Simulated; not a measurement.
**Pt: single-point calculation**

System: Pt (I4/mmm, 1 atom in the cell).
Method: DFT PBE, scalar-relativistic, plane waves, PAW, PAW set soft_1, no spin polarisation.

The structure derives from an entry of the Crystallography Open Database. Figures and captions count atoms from 1; the log counts them from 0 in places.

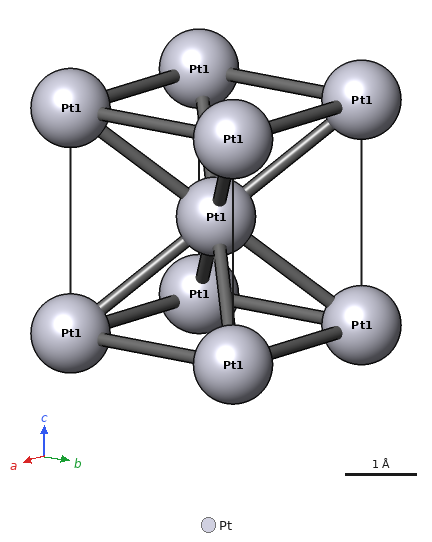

*The input geometry (ball-and-stick view of the cell 2 times as large as that of the calculation, set on its symmetry axes, seen at an oblique angle; atoms are numbered from 1 in the order of the input).*

Input:
```yaml
crystal:
  lattice:
    - [0.0, 2.085576337, 1.6542791505]
    - [2.085576337, 0.0, 1.6542791505]
    - [2.085576337, 2.085576337, 0.0]
  atoms:
    - { symbol: Pt, position: [0.0, 0.0, 0.0] }
basis:
  ecutwfc: 420
kpoints:
  mp_grid: { grid: [22, 22, 22] }
hamiltonian:
  xc: pbe
  pseudopotentials: { kind: paw, paw: { folder: soft_1 } }
scf:
  occupations: { method: gaussian, width: 0.15 }
output:
  forces: true
  stress: true
  eigenvalues: true
  write_density: true
  write_potential: true
  elf: true
  volumetric_format: npy
```

Hardware: 1 thread of Arm Neoverse N1, 98 GiB of memory available, shared host.

Launched with:
```bash
dft run input.yaml --threads 1 --pin off --max-ram 2048MiB --backend cpu --events-out ev --progress --plain --runs-dir out
```

Output:
```
Engine: dft, aarch64-unknown-linux-gnu
Pseudopotentials: kind: paw
Pseudopotential: Pt, paw, valence charge 18, recommended cutoff 420 eV (normal), [file]
Functional definition: PBE
  parameter kappa = 0.804
  parameter beta = 0.06672455060314922
  exchange = pbe_x(kappa = kappa, mu = beta*pi^2/3)
  correlation = pbe_c(beta = beta)
Crystal: 1 atoms, lattice volume = 14.391 Å³
Basis set: ecut = 420 eV, 289 PW (Γ), exchange–correlation on 36×36×40 points (8 copies of the dense FFT grid, shifted against one another)
Bands: 13, of which v1, the nominal top of the filled ones, is band 9 counted from 1 (8 counted from 0)
Symmetry: 16 space group operations
Space group: I4/mmm (ITA 139), of the structure as read, at distance tolerance 2.4e-5 Å
k-points: 834 of 10648
Non-local potential: Pt, projectors of the file, l = 0: 3, l = 1: 2, l = 2: 2, l = 3: 1
PAW form: soft (Blöchl's): semilocal exchange-correlation on the pseudo side does not see the compensation charge
PAW one-centre angular grid: Pt, 590 points (default); XC on 64 Gauss nodes
Initial density: superposition of atomic densities (chi_scale 0.1, normalization cell)
Initial wavefunctions: pseudopotential atomic-orbital guess
Functional: x = pbe(κ = 0.804, μ = 0.2195149727645171), c = pbe(β = 0.06672455060314922)
SCF iter   1: F=—  HF=-12524.833596 eV  |F-HF|=—  |Δ(HF+E_count)|=         —  Δρ=8.76e-2  dr2=9.28e-1  ethr=3.10e-3  ⟨swp⟩=5.0  Hψ=54602  notcnv=0
preconditioner: auto → none  [metal: Δε(μ)=0.001 eV  Ē_g=14.485 eV  σ=0.150 eV  W_gap=0.00  n_scr=0 (ndim 8)  ℏωp=31.0 eV  f_vac=0.000  D(μ)=1.04/eV (n_scr^D=12)]
SCF iter   2: F=—  HF=-12524.542306 eV  |F-HF|=—  |Δ(HF+E_count)|=   2.91e-1  Δρ=2.67e-2  dr2=3.19e-2  ethr=3.10e-3  ⟨swp⟩=2.3  Hψ=24917  notcnv=0  defer=51
SCF iter   3: F=—  HF=-12524.533164 eV  |F-HF|=—  |Δ(HF+E_count)|=   9.14e-3  Δρ=1.22e-2  dr2=5.71e-3  ethr=1.77e-4  ⟨swp⟩=2.7  Hψ=19108  notcnv=0  defer=51
SCF iter   4: F=—  HF=-12524.532108 eV  |F-HF|=—  |Δ(HF+E_count)|=   1.06e-3  Δρ=2.36e-3  dr2=2.00e-4  ethr=3.17e-5  ⟨swp⟩=1.0  Hψ=10791  notcnv=0  defer=51
SCF iter   5: F=—  HF=-12524.532095 eV  |F-HF|=—  |Δ(HF+E_count)|=   1.30e-5  Δρ=2.01e-4  dr2=1.55e-6  ethr=1.11e-6  ⟨swp⟩=2.0  Hψ=14589  notcnv=0  defer=51
SCF iter   6: F=—  HF=-12524.532098 eV  |F-HF|=—  |Δ(HF+E_count)|=   2.30e-6  Δρ=1.43e-5  dr2=9.28e-9  ethr=5.56e-10  ⟨swp⟩=8.6  Hψ=70016  notcnv=0
SCF iter   7: F=-12524.532098 eV  HF=-12524.532098 eV  |F-HF|=1.82e-12  |Δ(HF+E_count)|=   1.07e-9  Δρ=1.38e-6  dr2=8.54e-11  ethr=5.15e-11  ⟨swp⟩=4.3  Hψ=51831  notcnv=0
SCF 1 converged in 7 iterations: F = -12524.532098 eV  dr2 = 8.54e-11
  greatest PAW one-centre occupation: 1.000 electrons in one spin orbital (limit 2), on the Pt atom at site 0 (counted from 0), in its partial waves of l = 0
```

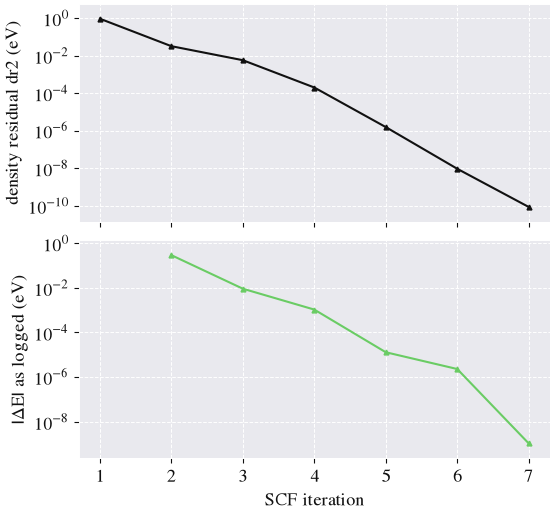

*Convergence of the self-consistent field: density residual dr2 and size of the energy change against the SCF iteration.*

The residual falls at every step.

```
SCF converged after 7 iterations
Free energy (F): -12524.532098 eV
Harris-Foulkes:  -12524.532098 eV  (|F-HF|=1.82e-12)
Internal energy: -12524.520555 eV  (E = F + TS)
E sigma→0 (E₀):  -12524.526327 eV
Entropy (-TS):   -0.011542 eV (-11.542 meV/atom)
Fermi energy:    24.681370 eV
--- Per-component energies (eV) ---
  E_band       = -105.388234
  E_kinetic    = 599.838257
  E_local      = -1363.738496  (includes V_loc(G=0)·N_el)
  E_nonlocal   = 204.268200
  E_hartree    = 522.650601
  E_xc         = -233.409541
  E_vxc        = -272.857802  (∫ρ·V_xc dr)
  E_paw        = -9484.302774  (= ΣΔE_a)
  E_vpaw       = -318.200570  (= ΣTr[D̂ρ^β])
  E_aug_tail   = 0.001057  (compensation charges beyond the density's cutoff)
  E_ewald      = -2769.827860
  E_smearing   = -0.011542  (= −TS)
  E_closure    = 0.000000  (closes the sum)
  Σ components = -12524.532098   (vs F -12524.532098, Δ=0.00e0)
--- Forces (eV/Å), atoms counted from 1 ---
  atom   1  Pt    -0.00000000     0.00000000    -0.00000000
  max |Σ_I F_I| component: 1.97e-31 eV/Å
--- Stress (GPa, compression-positive) ---
       25.945199       0.000000       0.000000
        0.000000      25.945199      -0.000000
        0.000000       0.000000      34.091573
  P = ⅓ Tr σ = 28.6607 GPa (286.607 kbar)
--- Band table (eV; the first three rows and the last of 834) ---
  k-point 0: bands = ["-73.8210", "-27.7150", "-27.7150", "-27.7037", "14.1327", "20.3807", "20.3807", "21.4037", "22.6658", "23.9144", "40.3828", "42.5187", "42.5187"]
  k-point 1: bands = ["-73.8201", "-27.7240", "-27.7185", "-27.7069", "14.2229", "20.3835", "20.4083", "21.4134", "22.6410", "23.8864", "40.5046", "42.5245", "42.6519"]
  k-point 2: bands = ["-73.8175", "-27.7579", "-27.7289", "-27.7083", "14.4879", "20.3873", "20.4576", "21.4780", "22.5774", "23.8140", "40.8317", "42.4533", "43.0453"]
  k-point 833: bands = ["-73.7411", "-28.2082", "-28.0853", "-28.0853", "17.4812", "17.6326", "25.0526", "25.4019", "25.4019", "30.2864", "33.7824", "33.7824", "38.1804"]
```

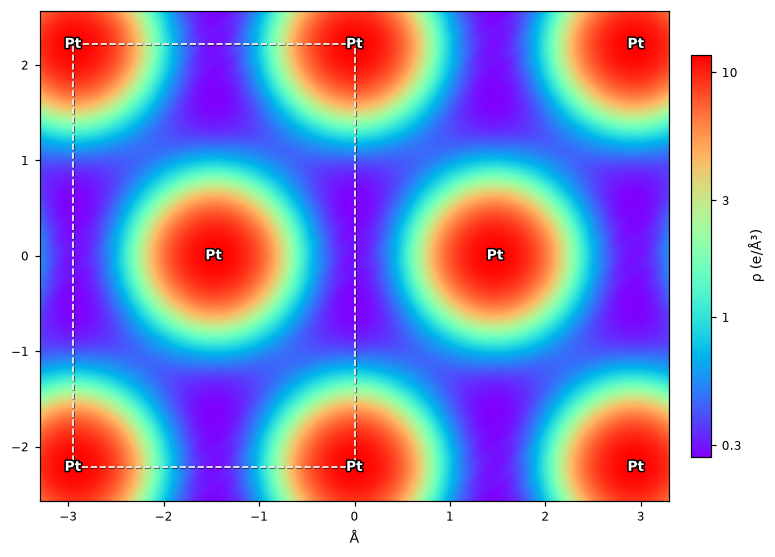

*Valence electron density on the (101̄) plane of the conventional cell.*

Pt–Pt (2.66 Å): the density is about 0.44 e/Å³ at the midpoint. Pt–Pt (2.95 Å): ρ is about 0.29 e/Å³ halfway. Away from the nuclei the density in this plane falls to 0.27 e/Å³ at its lowest. The fields are those of the smooth PAW valence density.

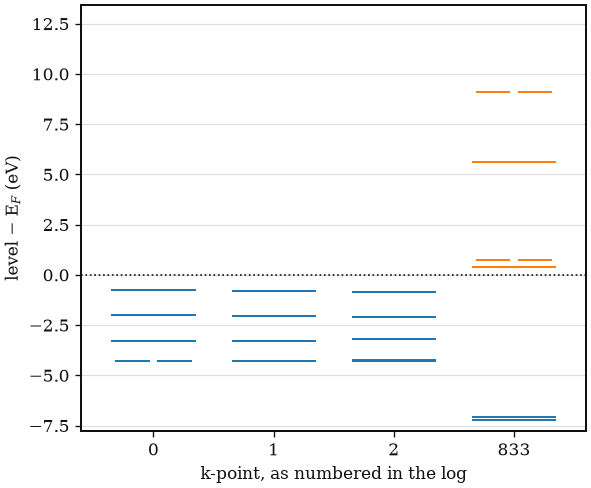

*Kohn–Sham levels near the Fermi level (dotted) at the few k-points that the log prints; levels within 0.02 eV of each other stand side by side.*

The system is metallic on the full mesh.

Key numbers:

| quantity | value |
| --- | --- |
| outcome | converged |
| space group (tolerance 0.01 Å) | I4/mmm (139) |
| electrons treated | 18 |
| free energy | −12524.5321 eV |
| Fermi energy | 24.681 eV |
| gap on the k-point mesh | none (metallic) |
| pressure | 28.66 GPa |
| largest force (length of the vector) | under 0.001 eV/Å |
| wall time | 23 s |
| peak memory | 0.39 GiB |

Remarks:

Spin–orbit coupling is left out, which matters for Pt. The cell is under a pressure of 29 GPa at this level, so it is not at its equilibrium volume.
